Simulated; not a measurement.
**Mg_Zn in ZnS (F-43m), charge +1**

How does the lattice of ZnS (F-43m) respond to Mg_Zn at charge +1, and which states lie at the filling edge? The model is a cell of 54 host atoms with 1 Zn taken out and 1 Mg put in.

Program: an electronic-structure code. Level of theory: plane-wave PAW DFT, r2SCAN; relaxation and single points of a defect supercell at fixed charge in a uniform background. Results are calculated unless marked as measured.

## (1) The starting structure

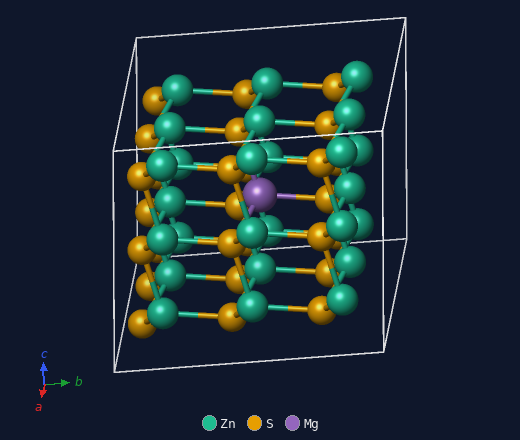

The cell as given, slightly off an axis (zinc teal, sulfur orange, magnesium purple).

The cell holds 54 atoms: 26 Zn, 27 S and 1 Mg. Its edges and angles: a = 11.435 Å, b = 11.435 Å, c = 11.435 Å, α = 60.0°, β = 60.0°, γ = 60.0°. It derives from ZnS (space group F-43m). Nearest the centre at fractional (0.667, 0.333, 0.667): Mg47 at 0.00 Å, S22 at 2.33 Å, S40 at 2.33 Å, S24 at 2.33 Å, S28 at 2.33 Å, Zn43 at 3.81 Å, Zn35 at 3.81 Å, Zn11 at 3.81 Å. The cell carries charge +1.

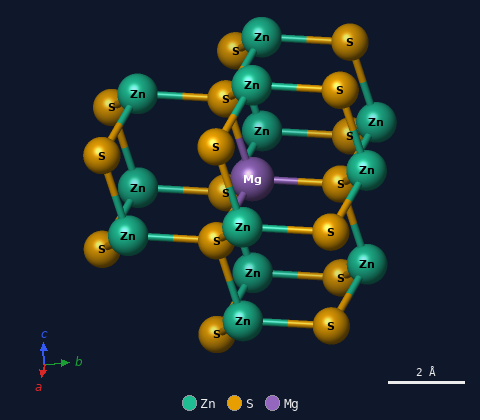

The atoms within 5 Å of the centre.

Screening for the image-charge correction: ε∞ = 6.09, ε0 = 9.21, computed on the host (DFPT, PBEsol, on the r2SCAN cell), and a cell off the functional's own equilibrium shifts the ionic part.

The cell's shortest repeat is 11.4 Å.

The total moment is held at 1 μB.

## (2) Geometry, r2SCAN

Each atom starts 0.05 Å or so off its site in a random direction: a symmetric start keeps its symmetry, and would miss off-centre moves and Jahn–Teller distortions. Forces are taken at one point at (¼, ¼, ¼). The cell holds 1 electron fewer than the neutral one, with a uniform background that keeps it neutral on the whole. The electron count is odd, so at least one spin is unpaired; this run locks the moment at 1 μB.

A first try with fixed occupations did not converge (80 cycles in all, 8.3 min). This run has a Fermi–Dirac width of 0.01 eV.

Contents of qp1_M1.relax_smeared/input.yaml:

```yaml
crystal:
  lattice:
    - [0.0, 8.08548368, 8.08548368]
    - [8.08548368, 0.0, 8.08548368]
    - [8.08548368, 8.08548368, 0.0]
  atoms:
    - { symbol: Zn, position: [0.0, 0.0, 0.0] }
    - { symbol: S, position: [0.25, 0.25, 0.25] }
    - { symbol: Zn, position: [0.0, 0.0, 0.33333333] }
    - { symbol: S, position: [0.25, 0.25, 0.58333333] }
    - { symbol: Zn, position: [0.0, 0.0, 0.66666667] }
    - { symbol: S, position: [0.25, 0.25, 0.91666667] }
    - { symbol: Zn, position: [0.0, 0.33333333, 0.0] }
    - { symbol: S, position: [0.25, 0.58333333, 0.25] }
    - { symbol: Zn, position: [0.0, 0.33333333, 0.33333333] }
    - { symbol: S, position: [0.25, 0.58333333, 0.58333333] }
    - { symbol: Zn, position: [0.0, 0.33333333, 0.66666667] }
    - { symbol: S, position: [0.25, 0.58333333, 0.91666667] }
    - { symbol: Zn, position: [0.0, 0.66666667, 0.0] }
    - { symbol: S, position: [0.25, 0.91666667, 0.25] }
    - { symbol: Zn, position: [0.0, 0.66666667, 0.33333333] }
    - { symbol: S, position: [0.25, 0.91666667, 0.58333333] }
    - { symbol: Zn, position: [0.0, 0.66666667, 0.66666667] }
    - { symbol: S, position: [0.25, 0.91666667, 0.91666667] }
    - { symbol: Zn, position: [0.33333333, 0.0, 0.0] }
    - { symbol: S, position: [0.58333333, 0.25, 0.25] }
    - { symbol: Zn, position: [0.33333333, 0.0, 0.33333333] }
    - { symbol: S, position: [0.58333333, 0.25, 0.58333333] }
    - { symbol: Zn, position: [0.33333333, 0.0, 0.66666667] }
    - { symbol: S, position: [0.58333333, 0.25, 0.91666667] }
    - { symbol: Zn, position: [0.33333333, 0.33333333, 0.0] }
    - { symbol: S, position: [0.58333333, 0.58333333, 0.25] }
    - { symbol: Zn, position: [0.33333333, 0.33333333, 0.33333333] }
    - { symbol: S, position: [0.58333333, 0.58333333, 0.58333333] }
    - { symbol: Zn, position: [0.33333333, 0.33333333, 0.66666667] }
    - { symbol: S, position: [0.58333333, 0.58333333, 0.91666667] }
    - { symbol: Zn, position: [0.33333333, 0.66666667, 0.0] }
    - { symbol: S, position: [0.58333333, 0.91666667, 0.25] }
    - { symbol: Zn, position: [0.33333333, 0.66666667, 0.33333333] }
    - { symbol: S, position: [0.58333333, 0.91666667, 0.58333333] }
    - { symbol: Zn, position: [0.33333333, 0.66666667, 0.66666667] }
    - { symbol: S, position: [0.58333333, 0.91666667, 0.91666667] }
    - { symbol: Zn, position: [0.66666667, 0.0, 0.0] }
    - { symbol: S, position: [0.91666667, 0.25, 0.25] }
    - { symbol: Zn, position: [0.66666667, 0.0, 0.33333333] }
    - { symbol: S, position: [0.91666667, 0.25, 0.58333333] }
    - { symbol: Zn, position: [0.66666667, 0.0, 0.66666667] }
    - { symbol: S, position: [0.91666667, 0.25, 0.91666667] }
    - { symbol: Zn, position: [0.66666667, 0.33333333, 0.0] }
    - { symbol: S, position: [0.91666667, 0.58333333, 0.25] }
    - { symbol: Zn, position: [0.66666667, 0.33333333, 0.33333333] }
    - { symbol: S, position: [0.91666667, 0.58333333, 0.58333333] }
    - { symbol: Mg, position: [0.66666667, 0.33333333, 0.66666667] }
    - { symbol: S, position: [0.91666667, 0.58333333, 0.91666667] }
    - { symbol: Zn, position: [0.66666667, 0.66666667, 0.0] }
    - { symbol: S, position: [0.91666667, 0.91666667, 0.25] }
    - { symbol: Zn, position: [0.66666667, 0.66666667, 0.33333333] }
    - { symbol: S, position: [0.91666667, 0.91666667, 0.58333333] }
    - { symbol: Zn, position: [0.66666667, 0.66666667, 0.66666667] }
    - { symbol: S, position: [0.91666667, 0.91666667, 0.91666667] }
  host:
    repeats: [3, 3, 3]
    atoms:
      - { symbol: Zn, position: [0.0, 0.0, 0.0] }
      - { symbol: S, position: [0.75, 0.75, 0.75] }
total_charge: 1
basis:
  ecutwfc: 500
  xc_grid: 2
hamiltonian:
  xc: r2scan
  pseudopotentials: { kind: paw, paw: { folder: soft_1 } }
kpoints:
  mp_grid: { grid: [1, 1, 1], shift: [0.25, 0.25, 0.25] }
magnetization:
  spin_polarized: true
  initial_magnetization: 1
  spin_locking: { lock_magnetization: hard }
scf:
  occupations: { method: fermi_dirac, width: 0.01 }
  max_iter: 80
output:
  forces: true
  charged_corrections:
    epsilon: 6.09
    static_epsilon: 9.21
    defect_position: [0.666667, 0.333333, 0.666667]
relax:
  f_tol: 0.02
  max_steps: 80
  random_displacement: { amplitude: 0.05, seed: 6234 }
checkpoint:
  write: "../qp1_M1.relax_smeared.run"
  compress: false
  write_wavefunctions: true
  write_every: 100000
```

Run with:

```
$ dft run input.yaml --threads 4 --pin off --max-ram 15073MiB --backend cpu --events-out ev --progress --plain --runs-dir out
```

Numbers of over 12 decimals in the logs are rounded to 6 here.

Log:

```text
[... repeated set-up lines and file paths are left out, and long positions are rounded to six places ...]
Warning: This run holds its total moment fixed (magnetization.spin_locking.lock_magnetization: hard) and mixes its density by anderson or broyden (scf.mixing.algorithm, typed or taken by auto). [...]
Engine: dft, aarch64-unknown-linux-gnu
Pseudopotentials: kind: paw
Pseudopotential: Zn, paw, valence charge 12, recommended cutoff 500 eV (meta_gga), soft_1/Zn.paw
Pseudopotential: S, paw, valence charge 6, recommended cutoff 500 eV (meta_gga), soft_1/S.paw
Pseudopotential: Mg, paw, valence charge 10, recommended cutoff 500 eV (meta_gga), soft_1/Mg.paw
Functional definition: r2SCAN
  parameter k0 = 0.174
  parameter k1 = 0.065
  parameter a1 = 4.9479
  exchange = r2scan_x(k0 = k0, k1 = k1, a1 = a1)
  correlation = r2scan_c
Crystal: 54 atoms, lattice volume = 1057.178 Å³
Basis set: ecut = 500 eV, 26813 PW (Γ), exchange–correlation on 180×180×180 points (8 copies of the dense FFT grid, shifted against one another)
Bands: 296, of which v1, the nominal top of the filled ones, is band 242 counted from 1 (241 counted from 0)
Symmetry: 1 space group operations
k-points: 1
Non-local potential: Zn, projectors of the file, l = 0: 2, l = 1: 2, l = 2: 3, l = 3: 1
Non-local potential: S, projectors of the file, l = 0: 2, l = 1: 2, l = 2: 1
Non-local potential: Mg, projectors of the file, l = 0: 3, l = 1: 2, l = 2: 1
PAW form: soft (Blöchl's): semilocal exchange-correlation on the pseudo side does not see the compensation charge
PAW frozen core: Zn, regenerated for the run's functional (the file was generated under x = pbe(κ = 0.804, μ = 0.219515), c = pbe(β = 0.066725))
PAW frozen core: S, regenerated for the run's functional (the file was generated under x = pbe(κ = 0.804, μ = 0.219515), c = pbe(β = 0.066725))
PAW frozen core: Mg, regenerated for the run's functional (the file was generated under x = pbe(κ = 0.804, μ = 0.219515), c = pbe(β = 0.066725))
PAW one-centre angular grid: Zn, 590 points (default); XC on 160 Gauss nodes
PAW one-centre angular grid: S, 302 points (default); XC on 160 Gauss nodes
PAW one-centre angular grid: Mg, 302 points (default); XC on 224 Gauss nodes
Initial density: superposition of atomic densities (chi_scale 0.1, normalization cell, long waves kept (reshape's long-wave potential 0.06 eV rms))
Starting moments: Σ|m| = 1 μB on 54 of 54 sites
Initial wavefunctions: pseudopotential atomic-orbital guess
Functional: x = r2scan, c = r2scan; τ floored in thin density (d = 2e-4 eV/Å³)
SCF iter   1: F=—  HF=-112910.491536 eV  |F-HF|=—  |Δ(HF+E_count)|=         —  Δρ=3.11e-2 (↑2.97e-2 ↓3.11e-2)  dr2=2.14e1  dr2_τ=1.01e-1  dr2_m=1.29e-2  M=1.000 μB ∫|m|=1.017 μB  β_m=1.20  ethr=3.10e-3  ⟨swp⟩=6.0  Hψ=2646  notcnv=0  defer=72
preconditioner: auto → Kerker (q_TF=auto, 2.394 Å⁻¹)  [metal: Δε(μ)=0.002 eV  Ē_g=11.888 eV  σ=0.010 eV  W_gap=0.06  n_scr=258 (ndim 8)  ℏωp=24.9 eV  f_vac=0.000  D(μ)=49.83/eV (n_scr^D=458)]
spin=Collinear: Kerker preconditioning applied to the charge; magnetization (m = ρ↑ − ρ↓) channel mixes plain (no charge-response kernel on spin).
SCF iter   2: F=—  HF=-112907.879185 eV  |F-HF|=—  |Δ(HF+E_count)|=    2.61e0  Δρ=1.80e-2 (↑1.80e-2 ↓1.76e-2)  dr2=8.90e0  dr2_τ=1.50e-2  dr2_m=8.29e-4  M=1.000 μB ∫|m|=1.123 μB  β_m=1.20  ethr=3.10e-3  ⟨swp⟩=2.0  Hψ=968  notcnv=0  defer=98  κ⁻¹=1.0e0(r=1)
SCF iter   3: F=—  HF=-112907.398215 eV  |F-HF|=—  |Δ(HF+E_count)|=   4.81e-1  Δρ=6.25e-3 (↑6.19e-3 ↓6.25e-3)  dr2=1.97e0  dr2_τ=3.58e-3  dr2_m=1.94e-3  M=1.000 μB ∫|m|=1.158 μB  β_m=1.20  ethr=1.84e-3  ⟨swp⟩=5.0  Hψ=966  notcnv=0  defer=98  κ⁻¹=2.0e-2(r=2)
SCF iter   4: F=—  HF=-112907.322914 eV  |F-HF|=—  |Δ(HF+E_count)|=   7.53e-2  Δρ=3.02e-3 (↑2.20e-3 ↓3.02e-3)  dr2=3.16e-1  dr2_τ=1.53e-3  dr2_m=4.84e-3  M=1.000 μB ∫|m|=1.117 μB  β_m=1.20  ethr=4.08e-4  ⟨swp⟩=4.0  Hψ=1199  notcnv=0  defer=90  κ⁻¹=9.3e-3(r=3)
SCF iter   5: F=—  HF=-112907.409247 eV  |F-HF|=—  |Δ(HF+E_count)|=   8.63e-2  Δρ=2.53e-3 (↑2.53e-3 ↓2.40e-3)  dr2=1.69e-1  dr2_τ=6.30e-4  dr2_m=1.63e-4  M=1.000 μB ∫|m|=1.125 μB  β_m=1.20  ethr=6.55e-5  ⟨swp⟩=4.0  Hψ=1007  notcnv=0  defer=90  κ⁻¹=1.8e-3(r=4)
SCF iter   6: F=—  HF=-112907.360093 eV  |F-HF|=—  |Δ(HF+E_count)|=   4.92e-2  Δρ=7.06e-4 (↑6.52e-4 ↓7.06e-4)  dr2=3.90e-2  dr2_τ=7.25e-5  dr2_m=3.11e-4  M=1.000 μB ∫|m|=1.139 μB  β_m=1.20  ethr=3.49e-5  ⟨swp⟩=4.5  Hψ=1016  notcnv=0  defer=90  κ⁻¹=7.4e-4(r=5)
SCF iter   7: F=—  HF=-112907.352156 eV  |F-HF|=—  |Δ(HF+E_count)|=   7.94e-3  Δρ=7.78e-4 (↑7.21e-4 ↓7.78e-4)  dr2=2.43e-2  dr2_τ=5.98e-5  dr2_m=2.32e-5  M=1.000 μB ∫|m|=1.137 μB  β_m=1.20  ethr=8.08e-6  ⟨swp⟩=5.0  Hψ=538  notcnv=0  defer=90  κ⁻¹=1.1e-4(r=6)
SCF iter   8: F=—  HF=-112907.373351 eV  |F-HF|=—  |Δ(HF+E_count)|=   2.12e-2  Δρ=4.21e-4 (↑4.21e-4 ↓4.21e-4)  dr2=1.05e-2  dr2_τ=1.33e-5  dr2_m=3.18e-5  M=1.000 μB ∫|m|=1.132 μB  β_m=1.20  ethr=5.02e-6  ⟨swp⟩=5.0  Hψ=1032  notcnv=0  defer=90  κ⁻¹=2.7e-5(r=7)
SCF iter   9: F=—  HF=-112907.368335 eV  |F-HF|=—  |Δ(HF+E_count)|=   5.02e-3  Δρ=3.50e-4 (↑3.36e-4 ↓3.50e-4)  dr2=5.75e-3  dr2_τ=1.15e-5  dr2_m=5.20e-5  M=1.000 μB ∫|m|=1.136 μB  β_m=1.20  ethr=2.17e-6  ⟨swp⟩=3.0  Hψ=1003  notcnv=0  defer=90  κ⁻¹=1.9e-5(r=8)
SCF iter  10: F=—  HF=-112907.367197 eV  |F-HF|=—  |Δ(HF+E_count)|=   1.14e-3  Δρ=3.02e-4 (↑2.16e-4 ↓3.02e-4)  dr2=2.91e-3  dr2_τ=5.52e-6  dr2_m=4.66e-5  M=1.000 μB ∫|m|=1.137 μB  β_m=1.20  ethr=1.19e-6  ⟨swp⟩=2.0  Hψ=1094  notcnv=0  defer=90  κ⁻¹=1.8e-5(r=8)
SCF iter  11: F=—  HF=-112907.368212 eV  |F-HF|=—  |Δ(HF+E_count)|=   1.02e-3  Δρ=2.49e-4 (↑1.87e-4 ↓2.49e-4)  dr2=2.31e-3  dr2_τ=3.46e-6  dr2_m=2.13e-5  M=1.000 μB ∫|m|=1.135 μB  β_m=1.20  ethr=6.03e-7  ⟨swp⟩=2.5  Hψ=974  notcnv=0  defer=90  κ⁻¹=5.3e-5(r=8)
SCF iter  12: F=—  HF=-112907.369003 eV  |F-HF|=—  |Δ(HF+E_count)|=   7.91e-4  Δρ=1.63e-4 (↑1.43e-4 ↓1.63e-4)  dr2=1.03e-3  dr2_τ=2.33e-6  dr2_m=2.22e-5  M=1.000 μB ∫|m|=1.135 μB  β_m=1.20  ethr=4.79e-7  ⟨swp⟩=3.0  Hψ=1000  notcnv=0  defer=90  κ⁻¹=2.4e-4(r=8)
SCF iter  13: F=—  HF=-112907.368697 eV  |F-HF|=—  |Δ(HF+E_count)|=   3.06e-4  Δρ=1.41e-4 (↑9.65e-5 ↓1.41e-4)  dr2=4.65e-4  dr2_τ=1.53e-6  dr2_m=2.57e-5  M=1.000 μB ∫|m|=1.136 μB  β_m=1.20  ethr=2.13e-7  ⟨swp⟩=2.0  Hψ=982  notcnv=0  defer=90  κ⁻¹=2.6e-4(r=8)
SCF iter  14: F=—  HF=-112907.368709 eV  |F-HF|=—  |Δ(HF+E_count)|=   1.12e-5  Δρ=1.29e-4 (↑9.86e-5 ↓1.29e-4)  dr2=3.87e-4  dr2_τ=1.01e-6  dr2_m=1.03e-5  M=1.000 μB ∫|m|=1.135 μB  β_m=1.20  ethr=9.63e-8  ⟨swp⟩=2.0  Hψ=1031  notcnv=0  defer=90  κ⁻¹=4.7e-4(r=8)
[...]
SCF iter   7: F=—  HF=-112908.081430 eV  |F-HF|=—  |Δ(HF+E_count)|=   7.98e-5  Δρ=2.36e-5 (↑1.13e-5 ↓2.36e-5)  dr2=8.61e-6  dr2_τ=9.91e-8  dr2_m=1.06e-6  M=1.000 μB ∫|m|=1.136 μB  β_m=1.20  ethr=1.10e-8  ⟨swp⟩=3.0  Hψ=1209  notcnv=0  defer=96  κ⁻¹=2.0e-4(r=6)
SCF iter   8: F=—  HF=-112908.081437 eV  |F-HF|=—  |Δ(HF+E_count)|=   7.04e-6  Δρ=9.47e-6 (↑8.89e-6 ↓9.47e-6)  dr2=4.35e-6  dr2_τ=9.44e-9  dr2_m=2.79e-8  M=1.000 μB ∫|m|=1.135 μB  β_m=1.20  ethr=1.78e-9  ⟨swp⟩=2.5  Hψ=1205  notcnv=0  defer=96  κ⁻¹=1.2e-4(r=7)
SCF iter   9: F=—  HF=-112908.081438 eV  |F-HF|=—  |Δ(HF+E_count)|=   1.47e-6  Δρ=5.15e-6 (↑4.46e-6 ↓5.15e-6)  dr2=1.35e-6  dr2_τ=2.59e-9  dr2_m=4.62e-8  M=1.000 μB ∫|m|=1.135 μB  β_m=1.20  ethr=9.00e-10  ⟨swp⟩=2.0  Hψ=565  notcnv=0  defer=96  κ⁻¹=7.0e-5(r=8)
SCF iter  10: F=—  HF=-112908.081438 eV  |F-HF|=—  |Δ(HF+E_count)|=   4.40e-8  Δρ=2.45e-6 (↑2.45e-6 ↓2.35e-6)  dr2=2.55e-7  dr2_τ=6.70e-10  dr2_m=1.29e-9  M=1.000 μB ∫|m|=1.135 μB  β_m=1.20  ethr=2.80e-10  ⟨swp⟩=2.0  Hψ=972  notcnv=0  defer=96  κ⁻¹=2.1e-5(r=8)
SCF iter  11: F=—  HF=-112908.081438 eV  |F-HF|=—  |Δ(HF+E_count)|=   2.03e-7  Δρ=1.69e-6 (↑1.48e-6 ↓1.69e-6)  dr2=1.65e-7  dr2_τ=3.09e-10  dr2_m=1.17e-9  M=1.000 μB ∫|m|=1.135 μB  β_m=1.20  ethr=2.07e-11  ⟨swp⟩=4.0  Hψ=1601  notcnv=0  κ⁻¹=9.1e-6(r=8)
SCF iter  12: F=-112908.081439 eV  HF=-112908.081439 eV  |F-HF|=1.28e-8  |Δ(HF+E_count)|=   6.36e-8  Δρ=8.70e-7 (↑7.07e-7 ↓8.70e-7)  dr2=5.26e-8  dr2_τ=1.27e-10  dr2_m=8.77e-10  M=1.000 μB ∫|m|=1.135 μB  ethr=2.07e-11  ⟨swp⟩=2.0  Hψ=1960  notcnv=0
SCF 6 converged in 12 iterations: F = -112908.081439 eV  dr2 = 5.26e-8
relax step   6: F+E_penalty+E_count = -112908.08143855 eV  Δ(F+E_penalty+E_count) = -8.634e-4 eV  max|allowed force component| = 6.843e-3 eV/Å  Δτ_max = 0.0053 Å  (12 SCF iters, accepted)
NSCF: frozen V_eff on 1 k-points
the band table was solved once a step of the walk had ended and its energy, with any forces and stress, was formed, with the checks that follow a solve (2438 applications of the Hamiltonian). They found nothing against the state; [...]
iter 1 solved again at ethr=1.08e-11 eV; its pass at ethr=3.10e-3 eV (dr2=5.23e-8 eV) is discarded
SCF iter   1: F=—  HF=-112908.081439 eV  |F-HF|=—  |Δ(HF+E_count)|=         —  Δρ=8.72e-7 (↑7.07e-7 ↓8.72e-7)  dr2=5.24e-8  dr2_τ=1.27e-10  dr2_m=8.81e-10  M=1.000 μB ∫|m|=1.135 μB  β_m=1.20  ethr=1.08e-11  ⟨swp⟩=1.0  Hψ=1648  notcnv=0
SCF iter   2: F=-112908.081439 eV  HF=-112908.081439 eV  |F-HF|=1.99e-8  |Δ(HF+E_count)|=   1.32e-8  Δρ=7.26e-7 (↑5.67e-7 ↓7.26e-7)  dr2=4.45e-8  dr2_τ=4.74e-11  dr2_m=3.50e-10  M=1.000 μB ∫|m|=1.135 μB  ethr=1.08e-11  ⟨swp⟩=3.0  Hψ=1553  notcnv=0
SCF 7 converged in 2 iterations: F = -112908.081439 eV  dr2 = 4.45e-8
NSCF: frozen V_eff on 1 k-points
the band table was solved once a step of the walk had ended and its energy, with any forces and stress, was formed, with the checks that follow a solve (1810 applications of the Hamiltonian). They found nothing against the state; [...]
SCF converged after 2 iterations
Stability not checked: this state was not tested for a lower state beside it, because the mixer in use, unlike msr1, does not test its closes by its own steps (another_mixer; see scf.mixing.algorithm and scf.lower_state_search)
Magnetization: 1.0000 μB (242.0000 up, 241.0000 down)
Absolute magnetization: 1.1410 μB (∫|ρ↑−ρ↓|, with the PAW one-centre terms)
Spin contamination: 0.0004 ħ² per cell (⟨S²⟩ above its minimum at these occupations)
Per-site moments (μB) at R_I (Å): [(0.00483666, 0.958452), (0.023172, 0.957654), (0.00482908, 0.958736), [... 51 left out ...]
Free energy (F): -112908.081439 eV
Harris-Foulkes:  -112908.081439 eV  (|F-HF|=1.99e-8)
Internal energy: -112908.067601 eV  (E = F + TS)
E sigma→0 (E₀):  -112908.074520 eV
Entropy (-TS):   -0.013837 eV (-0.256 meV/atom)
Fermi energy:    5.525197 (↑ 7.120322, ↓ 5.524984) eV
--- Per-component energies (eV) ---
  E_band       = -413.295466
  E_kinetic    = 6721.687024
  E_local      = -60987.789952  (includes V_loc(G=0)·N_el)
  E_nonlocal   = 22602.180018
  E_hartree    = 23252.797532
  E_xc         = -4105.348361
  E_vxc        = -3768.251564  (∫ρ·V_xc dr)
  E_paw        = -66785.389662  (= ΣΔE_a)
  E_vpaw       = -11669.834234  (= ΣTr[D̂ρ^β])
  E_aug_tail   = 0.001760  (compensation charges beyond the density's cutoff)
  E_vtau       = 183.115673  (kinetic-family band-sum trace: ∫τ·v_τ [+ j·A + Jᵃ·Aᵃ] dr)
  E_ewald      = -33598.468011
  E_core_change = -7.737948  (= ΣΔE_core)
  E_smearing   = -0.013837  (= −TS)
  E_closure    = -0.000000  (closes the sum)
  E_deformation_potential = 11.922943  (in the stress; not in F)
  Σ components = -112908.081439   (vs F -112908.081439, Δ=0.00e0)
--- Forces (eV/Å), atoms counted from 1 ---
  atom   1  Zn    -0.00138889     0.00090544    -0.00179992
  atom   2  S     -0.00267830    -0.00093962     0.00338369
  [... 8 atoms left out ...]
  atom  11  Zn    -0.00009354     0.00309544    -0.00128109
  [... 10 atoms left out ...]
  atom  22  S     -0.00276562    -0.00247390     0.00002117
  [... 1 atom left out ...]
  atom  24  S     -0.00137334    -0.00249420     0.00430105
  atom  25  Zn     0.00066388     0.00360911    -0.00212521
  [... 2 atoms left out ...]
  atom  28  S     -0.00315198     0.00231816     0.00047160
  [... 6 atoms left out ...]
  atom  35  Zn     0.00336702     0.00099426    -0.00256757
  [... 4 atoms left out ...]
  atom  40  S     -0.00127579     0.00164056     0.00047066
  [... 2 atoms left out ...]
  atom  43  Zn    -0.00016558     0.00140442    -0.00313891
  [... 3 atoms left out ...]
  atom  47  Mg    -0.00549402    -0.00686872     0.00076078
  [... 5 atoms left out ...]
  atom  53  Zn     0.00205446    -0.00040853    -0.00072827
  [... 1 atom left out ...]
  max |Σ_I F_I| component: 1.28e-3 eV/Å
--- Charged-cell corrections in eV (Makov–Payne, q = +1.000 e, ε = 9.210) ---
  F (periodic)     = -112908.081439  (uncorrected; the corrections below are reported, never added to it)
  E_corr1          = +0.221642  (monopole, q²α_M/2εL)
  F Makov-Payne    = -112907.859796  (F + E_corr1; no measured alignment; for a localised charge, not one spread in a band: unchecked)
  no potential alignment in this run, which stands beside a crystal: run the host's input off dft write-host-input, and read the two finished runs by dft place-levels (neither reads a slab, a wire or a sheet, whose cell leaves a vacuum)
--- Band table (eV) ---
  k-point 0 ↑: bands = ["-71.6932", "-36.7985", "-36.7968", "-36.7964", [... 288 left out ...] "12.8305", "12.8786", "12.8790", "12.9899"]
  k-point 0 ↓: bands = ["-71.6933", "-36.7987", "-36.7968", "-36.7963", [... 288 left out ...] "12.8431", "12.8876", "12.8882", "13.0022"]
--- Relaxed structure (6 steps of the walk, 5 accepted, 0 SCFs on fresh bases) ---
  F+E_penalty+E_count = -112908.08143855 eV   max|allowed force component| = 6.843e-3 eV/Å
  atoms:
    - { symbol: Zn, position: [0.000182, -0.000341, -0.000790] }
    - { symbol: S, position: [0.250813, 0.249779, 0.250134] }
    [... 8 atoms left out ...]
    - { symbol: Zn, position: [0.002057, 0.332865, 0.665900] }
    [... 10 atoms left out ...]
    - { symbol: S, position: [0.581497, 0.247513, 0.580764] }
    [... 1 atom left out ...]
    - { symbol: S, position: [0.580827, 0.246737, 0.925717] }
    - { symbol: Zn, position: [0.332049, 0.332827, 0.001070] }
    [... 2 atoms left out ...]
    - { symbol: S, position: [0.580918, 0.592038, 0.580217] }
    [... 6 atoms left out ...]
    - { symbol: Zn, position: [0.332174, 0.667928, 0.665832] }
    [... 4 atoms left out ...]
    - { symbol: S, position: [0.925920, 0.247020, 0.580200] }
    [... 2 atoms left out ...]
    - { symbol: Zn, position: [0.666841, 0.332769, 0.001370] }
    [... 3 atoms left out ...]
    - { symbol: Mg, position: [0.667365, 0.333469, 0.667210] }
    [... 5 atoms left out ...]
    - { symbol: Zn, position: [0.666902, 0.668008, 0.665943] }
    [... 1 atom left out ...]
```

Wall time 12 min (4 threads of Arm Neoverse V1, shared host); peak memory 4.9 GiB; 46 min of CPU time.

(Part 1 of 2 ends here.)

[Logs are printed without paths, hosts, clocks, repeated set-up lines and the standing remarks that a program may print on its own settings, such as how far it seeks lower states.]

[Hosts, paths, dates, database ids (printed as entryN), source tags and the programs' standing remarks are cut or masked in the printed files.]

[A defect's name tells the site on which it was built; relaxed atoms can leave that site.]

[For some hosts the program warned that the k-mesh of the response run may be too coarse for force constants and the static dielectric constant; such warnings are not shown here.]
